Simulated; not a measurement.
## The substitutional impurity Na_Sr in SrO (Fm-3m) at charge −1

How does the lattice of SrO (Fm-3m) respond to Na_Sr at charge −1, and which states lie at the filling edge? The model is a cell of 54 host atoms with 1 Sr taken out and 1 Na put in.

Calculated with an electronic-structure code; plane-wave PAW DFT, r2SCAN; relaxation and single points of a defect supercell at fixed charge in a uniform background.

### 1. Starting point

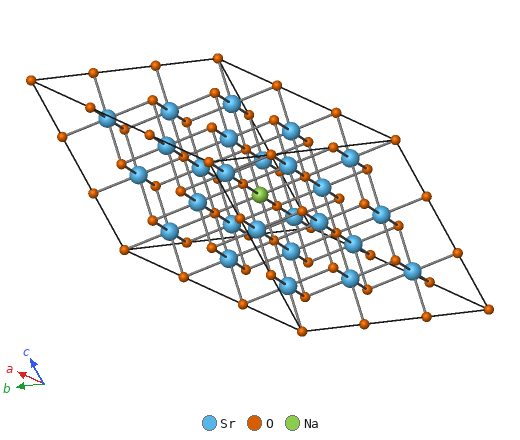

The cell as given, from a free direction (strontium blue, oxygen orange, sodium green). Bonds to atoms that aren't drawn are left out. Some periodic images of atoms are drawn too.

The cell holds 54 atoms: 26 Sr, 27 O and 1 Na. Cell: a = 10.947 Å, b = 10.947 Å, c = 10.947 Å, α = 60.0°, β = 60.0°, γ = 60.0°. It derives from SrO (space group Fm-3m). Nearest the centre at fractional (0.500, 0.500, 0.500): Na27 at 0.00 Å, O30 at 2.58 Å, O36 at 2.58 Å, O52 at 2.58 Å, O48 at 2.58 Å, O46 at 2.58 Å, O34 at 2.58 Å, Sr11 at 3.65 Å. The cell carries charge −1.

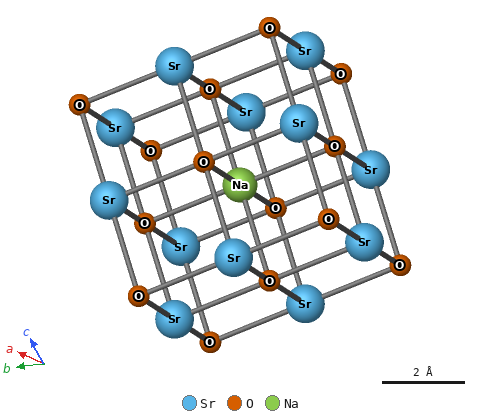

The atoms within 5 Å of the centre.

Structure file:

```xyz
54
Lattice="0.0000 7.7404 7.7404 7.7404 0.0000 7.7404 7.7404 7.7404 0.0000" Properties=species:S:1:pos:R:3 pbc="T T T"
Sr    2.5801    2.5801    2.5801
O     0.0000    0.0000    0.0000
Sr    5.1603    5.1603    2.5801
O     2.5801    2.5801    0.0000
Sr    7.7404    7.7404    2.5801
O     5.1603    5.1603    0.0000
Sr    5.1603    2.5801    5.1603
O     2.5801    0.0000    2.5801
Sr    7.7404    5.1603    5.1603
O     5.1603    2.5801    2.5801
Sr   10.3205    7.7404    5.1603
O     7.7404    5.1603    2.5801
Sr    7.7404    2.5801    7.7404
O     5.1603    0.0000    5.1603
Sr   10.3205    5.1603    7.7404
O     7.7404    2.5801    5.1603
Sr   12.9007    7.7404    7.7404
O    10.3205    5.1603    5.1603
Sr    2.5801    5.1603    5.1603
O     0.0000    2.5801    2.5801
Sr    5.1603    7.7404    5.1603
O     2.5801    5.1603    2.5801
Sr    7.7404   10.3205    5.1603
O     5.1603    7.7404    2.5801
Sr    5.1603    5.1603    7.7404
O     2.5801    2.5801    5.1603
Na    7.7404    7.7404    7.7404
O     5.1603    5.1603    5.1603
Sr   10.3205   10.3205    7.7404
O     7.7404    7.7404    5.1603
Sr    7.7404    5.1603   10.3205
O     5.1603    2.5801    7.7404
Sr   10.3205    7.7404   10.3205
O     7.7404    5.1603    7.7404
Sr   12.9007   10.3205   10.3205
O    10.3205    7.7404    7.7404
Sr    2.5801    7.7404    7.7404
O     0.0000    5.1603    5.1603
Sr    5.1603   10.3205    7.7404
O     2.5801    7.7404    5.1603
Sr    7.7404   12.9007    7.7404
O     5.1603   10.3205    5.1603
Sr    5.1603    7.7404   10.3205
O     2.5801    5.1603    7.7404
Sr    7.7404   10.3205   10.3205
O     5.1603    7.7404    7.7404
Sr   10.3205   12.9007   10.3205
O     7.7404   10.3205    7.7404
Sr    7.7404    7.7404   12.9007
O     5.1603    5.1603   10.3205
Sr   10.3205   10.3205   12.9007
O     7.7404    7.7404   10.3205
Sr   12.9007   12.9007   12.9007
O    10.3205   10.3205   10.3205
```

Known beforehand: the electronic dielectric constant, 3.86, and the static one, 21.43, computed on the host (DFPT, PBEsol, on the r2SCAN cell), and a cell off the functional's own equilibrium shifts the ionic part.

The cell's shortest repeat is 10.9 Å.

### 2. Relaxing the atoms, r2SCAN

Random displacements of about 0.05 Å break the site symmetry at the start, so that the relaxation can reach a distorted minimum if there is one. Forces are taken at one point at (¼, ¼, ¼). The cell holds 1 electron more than the neutral one, with a uniform background that keeps it neutral on the whole.

Input file qm1.relax/input.yaml:

```yaml
crystal:
  lattice:
    - [0.0, 2.58013597, 2.58013597]
    - [2.58013597, 0.0, 2.58013597]
    - [2.58013597, 2.58013597, 0.0]
  atoms:
    - { symbol: Sr, position: [0.5, 0.5, 0.5] }
    - { symbol: O, position: [0.0, 0.0, 0.0] }
  supercell: [3, 3, 3]
  defects: [{ substitution: { at: 26, symbol: Na } }]
total_charge: -1
basis:
  ecutwfc: 500
  xc_grid: 2
hamiltonian:
  xc: r2scan
  pseudopotentials: { kind: paw, paw: { folder: soft_1 } }
kpoints:
  mp_grid: { grid: [1, 1, 1], shift: [0.25, 0.25, 0.25] }
scf:
  occupations: { method: fixed }
  max_iter: 60
output:
  forces: true
  charged_corrections: { epsilon: 3.86, static_epsilon: 21.43 }
relax:
  f_tol: 0.02
  max_steps: 80
  random_displacement: { amplitude: 0.05, seed: 5614 }
checkpoint:
  write: "../qm1.relax.run"
  compress: false
  write_wavefunctions: true
  write_every: 100000
```

On the command line:

```console
$ dft run input.yaml --threads 4 --pin off --max-ram 15073MiB --backend cpu --events-out ev --progress --plain --runs-dir out
```

Numbers of over 12 decimals in the logs are rounded to 6 here.

What it wrote:

```text
[... repeated set-up lines and file paths are left out, and long positions are rounded to six places ...]
Engine: dft, aarch64-unknown-linux-gnu
Pseudopotentials: kind: paw
Pseudopotential: Sr, paw, valence charge 10, recommended cutoff 500 eV (meta_gga), soft_1/Sr.paw
Pseudopotential: O, paw, valence charge 6, recommended cutoff 500 eV (meta_gga), soft_1/O.paw
Pseudopotential: Na, paw, valence charge 9, recommended cutoff 500 eV (meta_gga), soft_1/Na.paw
Functional definition: r2SCAN
  parameter k0 = 0.174
  parameter k1 = 0.065
  parameter a1 = 4.9479
  exchange = r2scan_x(k0 = k0, k1 = k1, a1 = a1)
  correlation = r2scan_c
Crystal: 54 atoms, lattice volume = 927.516 Å³
Basis set: ecut = 500 eV, 23505 PW (Γ), exchange–correlation on 160×160×160 points (8 copies of the dense FFT grid, shifted against one another)
Bands: 270, of which v1, the nominal top of the filled ones, is band 216 counted from 1 (215 counted from 0)
Symmetry: 1 space group operations
k-points: 1
Non-local potential: Sr, projectors of the file, l = 0: 3, l = 1: 2, l = 2: 2
Non-local potential: O, projectors of the file, l = 0: 2, l = 1: 2, l = 2: 1
Non-local potential: Na, projectors of the file, l = 0: 3, l = 1: 2, l = 2: 1
PAW form: soft (Blöchl's): semilocal exchange-correlation on the pseudo side does not see the compensation charge
PAW frozen core: Sr, regenerated for the run's functional (the file was generated under x = pbe(κ = 0.804, μ = 0.219515), c = pbe(β = 0.066725))
PAW frozen core: O, regenerated for the run's functional (the file was generated under x = pbe(κ = 0.804, μ = 0.219515), c = pbe(β = 0.066725))
PAW frozen core: Na, regenerated for the run's functional (the file was generated under x = pbe(κ = 0.804, μ = 0.219515), c = pbe(β = 0.066725))
PAW one-centre angular grid: Sr, 302 points (default); XC on 160 Gauss nodes
PAW one-centre angular grid: O, 302 points (default); XC on 160 Gauss nodes
PAW one-centre angular grid: Na, 302 points (default); XC on 317 of its mesh's 2451 points in the sphere
Initial density: superposition of atomic densities (chi_scale 0.1, normalization cell, long waves kept (reshape's long-wave potential 0.09 eV rms))
Initial wavefunctions: pseudopotential atomic-orbital guess
Functional: x = r2scan, c = r2scan; τ floored in thin density (d = 2e-4 eV/Å³)
SCF iter   1: F=—  HF=-109352.432446 eV  |F-HF|=—  |Δ(HF+E_count)|=         —  Δρ=7.71e-2  dr2=4.28e1  dr2_τ=1.82e0  ethr=3.10e-3  ⟨swp⟩=8.0  Hψ=953  notcnv=0  defer=54
preconditioner: auto → Resta (q_TF=auto, 2.402 Å⁻¹)  ε∞=3.2  [insulator: Δε(μ)=2.799 eV  Ē_g=16.011 eV  n_scr=228 (ndim 8)  ℏωp=23.5 eV  f_vac=0.000  ε∞_Penn≈3.2]
SCF iter   2: F=—  HF=-109351.223926 eV  |F-HF|=—  |Δ(HF+E_count)|=    1.21e0  Δρ=3.00e-2  dr2=1.05e1  dr2_τ=1.48e0  ethr=3.10e-3  ⟨swp⟩=9.0  Hψ=590  notcnv=0  defer=51
SCF iter   3: F=—  HF=-109350.888367 eV  |F-HF|=—  |Δ(HF+E_count)|=   3.36e-1  Δρ=1.56e-2  dr2=2.52e0  dr2_τ=1.13e-1  ethr=2.44e-3  ⟨swp⟩=2.0  Hψ=348  notcnv=0  defer=51
SCF iter   4: F=—  HF=-109351.759958 eV  |F-HF|=—  |Δ(HF+E_count)|=   8.72e-1  Δρ=4.10e-3  dr2=1.18e-1  dr2_τ=1.58e-2  ethr=5.84e-4  ⟨swp⟩=2.0  Hψ=409  notcnv=0  defer=51
SCF iter   5: F=—  HF=-109351.780936 eV  |F-HF|=—  |Δ(HF+E_count)|=   2.10e-2  Δρ=2.90e-3  dr2=6.52e-2  dr2_τ=7.38e-3  ethr=2.73e-5  ⟨swp⟩=6.0  Hψ=416  notcnv=0  defer=52
SCF iter   6: F=—  HF=-109351.769342 eV  |F-HF|=—  |Δ(HF+E_count)|=   1.16e-2  Δρ=4.77e-4  dr2=1.09e-3  dr2_τ=1.91e-4  ethr=1.51e-5  ⟨swp⟩=2.0  Hψ=452  notcnv=0  defer=52
SCF iter   7: F=—  HF=-109351.772110 eV  |F-HF|=—  |Δ(HF+E_count)|=   2.77e-3  Δρ=1.14e-4  dr2=8.46e-5  dr2_τ=1.12e-5  ethr=2.53e-7  ⟨swp⟩=2.0  Hψ=385  notcnv=0  defer=52
SCF iter   8: F=—  HF=-109351.772118 eV  |F-HF|=—  |Δ(HF+E_count)|=   7.96e-6  Δρ=6.15e-5  dr2=2.91e-5  dr2_τ=3.77e-6  ethr=2.31e-9  ⟨swp⟩=6.0  Hψ=1020  notcnv=0
SCF iter   9: F=-109351.772114 eV  HF=-109351.772115 eV  |F-HF|=6.50e-7  |Δ(HF+E_count)|=   3.13e-6  Δρ=1.30e-5  dr2=1.51e-6  dr2_τ=9.66e-8  ethr=2.31e-9  ⟨swp⟩=3.0  Hψ=977  notcnv=0
SCF 1 converged in 9 iterations: F = -109351.772114 eV  dr2 = 1.51e-6
  greatest PAW one-centre occupation: 1.002 electrons in one spin orbital (limit 2), on the Na atom at site 26 (counted from 0), in its partial waves of l = 0
relax step   1: F+E_penalty+E_count = -109351.77211405 eV  Δ(F+E_penalty+E_count) = +0.000e0 eV  max|allowed force component| = 1.054e0 eV/Å  Δτ_max = 0.0000 Å  (9 SCF iters, dr2 threshold 1.00e-5 eV, accepted)
[... the SCF cycles and remarks between the steps are left out from here to the last step ...]
relax step   2: F+E_penalty+E_count = -109351.60318894 eV  Δ(F+E_penalty+E_count) = +1.689e-1 eV  max|allowed force component| = 1.315e0 eV/Å  Δτ_max = 0.1949 Å  (7 SCF iters, dr2 threshold 6.94e-5 eV, rejected (line search))
relax step   3: F+E_penalty+E_count = -109352.54206806 eV  Δ(F+E_penalty+E_count) = -7.700e-1 eV  max|allowed force component| = 2.831e-1 eV/Å  Δτ_max = 0.0974 Å  (10 SCF iters, accepted)
relax step   4: F+E_penalty+E_count = -109352.60873367 eV  Δ(F+E_penalty+E_count) = -6.667e-2 eV  max|allowed force component| = 9.992e-3 eV/Å  Δτ_max = 0.0557 Å  (6 SCF iters, dr2 threshold 5.01e-6 eV, accepted)
iter 1 solved again at ethr=4.08e-10 eV; its pass at ethr=3.10e-3 eV (dr2=1.76e-6 eV) is discarded
SCF iter   1: F=—  HF=-109352.608734 eV  |F-HF|=—  |Δ(HF+E_count)|=         —  Δρ=1.53e-5  dr2=1.76e-6  dr2_τ=1.68e-7  ethr=4.08e-10  ⟨swp⟩=1.0  Hψ=675  notcnv=0  defer=51
SCF iter   2: F=—  HF=-109352.608734 eV  |F-HF|=—  |Δ(HF+E_count)|=   1.51e-7  Δρ=7.53e-6  dr2=5.06e-7  dr2_τ=5.64e-8  ethr=4.08e-10  ⟨swp⟩=2.0  Hψ=405  notcnv=0  defer=51
SCF iter   3: F=—  HF=-109352.608734 eV  |F-HF|=—  |Δ(HF+E_count)|=   1.16e-7  Δρ=4.08e-6  dr2=1.80e-7  dr2_τ=1.17e-8  ethr=1.17e-10  ⟨swp⟩=2.0  Hψ=439  notcnv=0  defer=51
SCF iter   4: F=-109352.608734 eV  HF=-109352.608734 eV  |F-HF|=1.00e-9  |Δ(HF+E_count)|=   5.39e-8  Δρ=6.02e-7  dr2=3.56e-9  dr2_τ=3.54e-10  ethr=2.31e-11  ⟨swp⟩=4.0  Hψ=895  notcnv=0
SCF 5 converged in 4 iterations: F = -109352.608734 eV  dr2 = 3.56e-9
relax step   5: F+E_penalty+E_count = -109352.60873424 eV  Δ(F+E_penalty+E_count) = -5.718e-7 eV  max|allowed force component| = 9.928e-3 eV/Å  Δτ_max = 0.0000 Å  (4 SCF iters, accepted)
NSCF: frozen V_eff on 1 k-points
the band table was solved once a step of the walk had ended and its energy, with any forces and stress, was formed, with the checks that follow a solve (1420 applications of the Hamiltonian). They found nothing against the state; [...]
iter 1 solved again at ethr=1.00e-12 eV; its pass at ethr=3.10e-3 eV (dr2=3.66e-9 eV) is discarded
SCF iter   1: F=—  HF=-109352.608734 eV  |F-HF|=—  |Δ(HF+E_count)|=         —  Δρ=6.00e-7  dr2=3.55e-9  dr2_τ=3.53e-10  ethr=1.00e-12  ⟨swp⟩=2.0  Hψ=964  notcnv=0
SCF iter   2: F=-109352.608734 eV  HF=-109352.608734 eV  |F-HF|=1.89e-10  |Δ(HF+E_count)|=  1.60e-10  Δρ=3.19e-7  dr2=1.26e-9  dr2_τ=7.38e-11  ethr=1.00e-12  ⟨swp⟩=3.0  Hψ=550  notcnv=0
SCF 6 converged in 2 iterations: F = -109352.608734 eV  dr2 = 1.26e-9
NSCF: frozen V_eff on 1 k-points
the band table was solved once a step of the walk had ended and its energy, with any forces and stress, was formed, with the checks that follow a solve (961 applications of the Hamiltonian). They found nothing against the state; [...]
SCF converged after 2 iterations
Free energy (F): -109352.608734 eV
Harris-Foulkes:  -109352.608734 eV  (|F-HF|=1.89e-10)
Internal energy: -109352.608734 eV  (E = F + TS)
E sigma→0 (E₀):  -109352.608734 eV
Fermi energy:    7.255113 eV
--- Per-component energies (eV) ---
  E_band       = -2114.455067
  E_kinetic    = 10839.262998
  E_local      = -24873.971533  (includes V_loc(G=0)·N_el)
  E_nonlocal   = 7725.316530
  E_hartree    = 6778.437672
  E_xc         = -6305.101390
  E_vxc        = -7339.421901  (∫ρ·V_xc dr)
  E_paw        = -75246.454747  (= ΣΔE_a)
  E_vpaw       = -2446.191072  (= ΣTr[D̂ρ^β])
  E_aug_tail   = 0.007498  (compensation charges beyond the density's cutoff)
  E_vtau       = 423.666386  (kinetic-family band-sum trace: ∫τ·v_τ [+ j·A + Jᵃ·Aᵃ] dr)
  E_ewald      = -28265.420143
  E_core_change = -4.685619  (= ΣΔE_core)
  E_smearing   = -0.000000  (= −TS)
  E_closure    = -0.000000  (closes the sum)
  E_deformation_potential = -18.246702  (in the stress; not in F)
  Σ components = -109352.608734   (vs F -109352.608734, Δ=0.00e0)
--- Forces (eV/Å), atoms counted from 1 ---
  atom   1  Sr     0.00089634    -0.00348555    -0.00096822
  atom   2  O     -0.00103019     0.00227172    -0.00003766
  [... 6 atoms left out ...]
  atom   9  Sr    -0.00071920    -0.00024987     0.00070410
  [... 1 atom left out ...]
  atom  11  Sr    -0.00081324     0.00004397     0.00204473
  [... 3 atoms left out ...]
  atom  15  Sr     0.00039798    -0.00259907     0.00376254
  [... 11 atoms left out ...]
  atom  27  Na     0.00223498    -0.00321643     0.00199860
  [... 2 atoms left out ...]
  atom  30  O     -0.00103239     0.00169390    -0.00931143
  [... 3 atoms left out ...]
  atom  34  O      0.00009259    -0.00854956     0.00060732
  [... 1 atom left out ...]
  atom  36  O      0.00848211     0.00253279     0.00080683
  [... 9 atoms left out ...]
  atom  46  O     -0.00667859    -0.00036819    -0.00178846
  [... 1 atom left out ...]
  atom  48  O      0.00028486     0.00999744     0.00345463
  [... 3 atoms left out ...]
  atom  52  O     -0.00078909     0.00344495     0.00849457
  [... 2 atoms left out ...]
  max |Σ_I F_I| component: 9.46e-3 eV/Å
--- Charged-cell corrections in eV (Makov–Payne, q = -1.000 e, ε = 21.430) ---
  F (periodic)     = -109352.608734  (uncorrected; the corrections below are reported, never added to it)
  E_corr1          = +0.099502  (monopole, q²α_M/2εL)
  F Makov-Payne    = -109352.509232  (F + E_corr1; no measured alignment; for a localised charge, not one spread in a band: unchecked)
  no potential alignment in this run, which stands beside a crystal: run the host's input off dft write-host-input, and read the two finished runs by dft place-levels (neither reads a slab, a wire or a sheet, whose cell leaves a vacuum)
--- Band table (eV) ---
  k-point 0: bands = ["-44.7282", "-26.1371", "-26.0985", "-26.0666", [... 262 left out ...] "15.3081", "15.3083", "15.3372", "15.3375"]
--- Relaxed structure (5 steps of the walk, 4 accepted, 0 SCFs on fresh bases) ---
  F+E_penalty+E_count = -109352.60873424 eV   max|allowed force component| = 9.928e-3 eV/Å
  atoms:
    - { symbol: Sr, position: [0.166483, 0.166157, 0.166444] }
    - { symbol: O, position: [-0.000131, -0.000132, -0.000134] }
    [... 6 atoms left out ...]
    - { symbol: Sr, position: [0.170828, 0.499746, 0.499910] }
    [... 1 atom left out ...]
    - { symbol: Sr, position: [0.170767, 0.499712, 0.829134] }
    [... 3 atoms left out ...]
    - { symbol: Sr, position: [0.170852, 0.828777, 0.499985] }
    [... 11 atoms left out ...]
    - { symbol: Na, position: [0.500111, 0.499407, 0.500098] }
    [... 2 atoms left out ...]
    - { symbol: O, position: [0.328277, 0.328171, 0.671498] }
    [... 3 atoms left out ...]
    - { symbol: O, position: [0.328258, 0.671404, 0.328236] }
    [... 1 atom left out ...]
    - { symbol: O, position: [0.328259, 0.671455, 0.671608] }
    [... 9 atoms left out ...]
    - { symbol: O, position: [0.671597, 0.328115, 0.328249] }
    [... 1 atom left out ...]
    - { symbol: O, position: [0.671491, 0.328181, 0.671539] }
    [... 3 atoms left out ...]
    - { symbol: O, position: [0.671565, 0.671480, 0.328250] }
    [... 2 atoms left out ...]
```

Elapsed: 1.7 min, on 4 threads of Arm Neoverse V2, shared host; peak memory 2.2 GiB.

Relaxation path:

| step | energy less that of the first step (eV) | largest force component (eV/Å) |
| --- | --- | --- |
| 1 | 0.0000 | 1.0538 |
| 2 | 0.1689 | 1.3146 |
| 3 | -0.7700 | 0.2831 |
| 4 | -0.8366 | 0.0100 |
| 5 | -0.8366 | 0.0099 |

Relaxation step 2 was tried and not accepted.

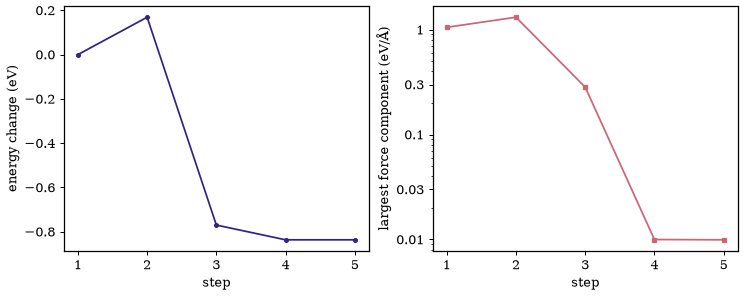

Energy and largest force along the relaxation.

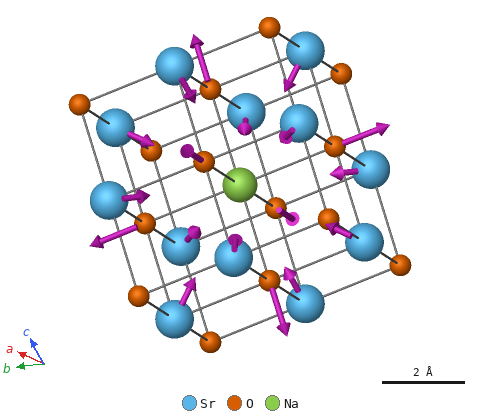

Displacements in the relaxation from the typed sites near the centre, exaggerated, the mean shift taken out; the longest in the cell stands for 0.08 Å.

The atoms that moved most (Å, from the sites as typed, ahead of the random displacement, the mean shift of all atoms taken out):

| atom | dx | dy | dz | length |
| --- | --- | --- | --- | --- |
| O36 | 0.078 | 0.000 | 0.000 | 0.078 |
| O34 | 0.000 | -0.078 | 0.000 | 0.078 |
| O52 | 0.001 | 0.000 | 0.078 | 0.078 |
| O46 | -0.077 | 0.000 | 0.000 | 0.077 |
| O30 | 0.000 | -0.001 | -0.077 | 0.077 |
| O48 | 0.000 | 0.076 | 0.000 | 0.076 |
| Sr15 | -0.033 | 0.033 | -0.001 | 0.047 |
| Sr33 | -0.033 | 0.000 | -0.033 | 0.046 |

The largest force component ends at 0.0099 eV/Å, within the tolerance of 0.02 eV/Å. The energy fell by 0.84 eV, counted from the randomly displaced start.

Neighbours of Na27 at the end:

| atom | distance (Å) |
| --- | --- |
| O48 | 2.654 |
| O30 | 2.656 |
| O46 | 2.656 |
| O52 | 2.659 |
| O36 | 2.659 |
| O34 | 2.660 |
| Sr23 | 3.601 |
| Sr39 | 3.601 |
| Sr21 | 3.601 |
| Sr29 | 3.602 |
| Sr45 | 3.602 |
| Sr43 | 3.603 |
| Sr11 | 3.604 |
| Sr25 | 3.604 |
| Sr9 | 3.604 |
| Sr33 | 3.604 |

[end of part 1 of 2]

[Logs are printed without paths, hosts, clocks, repeated set-up lines and the standing remarks that a program may print on its own settings, such as how far it seeks lower states.]

[Hosts, paths, dates, database ids (printed as entryN), source tags and the programs' standing remarks are cut or masked in the printed files.]

[A defect's name tells the site on which it was built; relaxed atoms can leave that site.]

[For some hosts the program warned that the k-mesh of the response run may be too coarse for force constants and the static dielectric constant; such warnings are not shown here.]
